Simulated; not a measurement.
Consider Li3Mg3Cl (slab).

Input

```
crystal:
  lattice:
    - [3.3471815451, 0.0, 0.0]
    - [0.0, 4.7336295368, 0.0]
    - [0.0, 0.0, 21.9371466996]
  atoms:
    - { symbol: Li, position: [0.0, 0.5, 0.1823391189] }
    - { symbol: Mg, position: [0.5, 0.0, 0.1823391189] }
    - { symbol: Li, position: [0.0, 0.0, 0.2844533007] }
    - { symbol: Mg, position: [0.5, 0.5, 0.2928072266] }
    - { symbol: Li, position: [0.0, 0.5, 0.4073978636] }
    - { symbol: Mg, position: [0.5, 0.0, 0.3894931673] }
    - { symbol: Cl, position: [0.375, 0.5, 0.5441522028] }
basis:
  ecutwfc: 420
kpoints:
  mp_grid: { grid: [8, 6, 1] }
hamiltonian:
  xc: pbe
  dispersion: d3bj
scf:
  occupations: { method: gaussian, width: 0.1 }
output:
  forces: true
  eigenvalues: true
  write_density: true
  write_potential: true
  elf: true
  volumetric_format: npy
efield:
  axis: 3
  dipole_correction: true
  ramp_width: 0.04
```

Command:

```sh
dft run input.yaml --threads 1 --pin off --max-ram 3072MiB --backend cpu --events-out ev --progress --plain --runs-dir out
```

Not relaxed (largest force 1.3 eV/Å).

All numbers below come from an electronic-structure code, DFT PBE+D3(BJ), scalar-relativistic, plane waves, PAW.

**Predict the valence pseudo-density and electron localisation function between the atoms.**

Li–Cl (3.25 Å): the density is about 0.07 e/Å³ at the midpoint, with its minimum of 0.03 e/Å³ about 1.1 Å from Li; the ELF is about 0.50 at the midpoint.
Li–Mg (2.95 Å): ρ at the midpoint is about 0.09 e/Å³, with its minimum of 0.07 e/Å³ about 1.0 Å from Li; the ELF is about 0.50 at the midpoint.
Li–Cl (3.66 Å): ρ at the midpoint is about 0.04 e/Å³, with its minimum of 0.02 e/Å³ about 1.1 Å from Li; the ELF is about 0.20 at the midpoint and 0 at its lowest between the atoms: no localised pair shows between them.

**Metal or insulator at this level of theory?**

It is gapless in this calculation (a metal or semimetal).

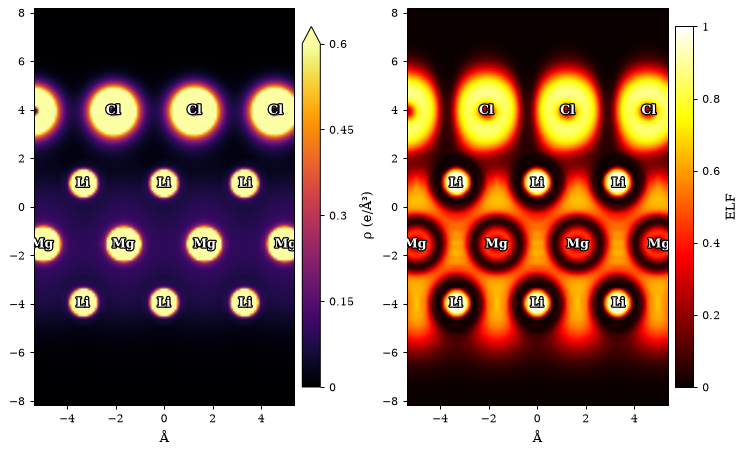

Computed valence pseudo-density and electron localisation function on the (010) plane of the calculation cell, a cut from vacuum to vacuum, in this order. 

Core electrons are frozen (PAW), and the valence fields are smoothed inside the atomic spheres.

Timing: the PBE+D3(BJ) single point behind this (7 atoms in its input) took 48 s on one thread of Intel Xeon at 2.5 GHz (Skylake/Cascade Lake), with a peak memory of 0.53 GiB. The host was shared with other jobs. The program was a development build.
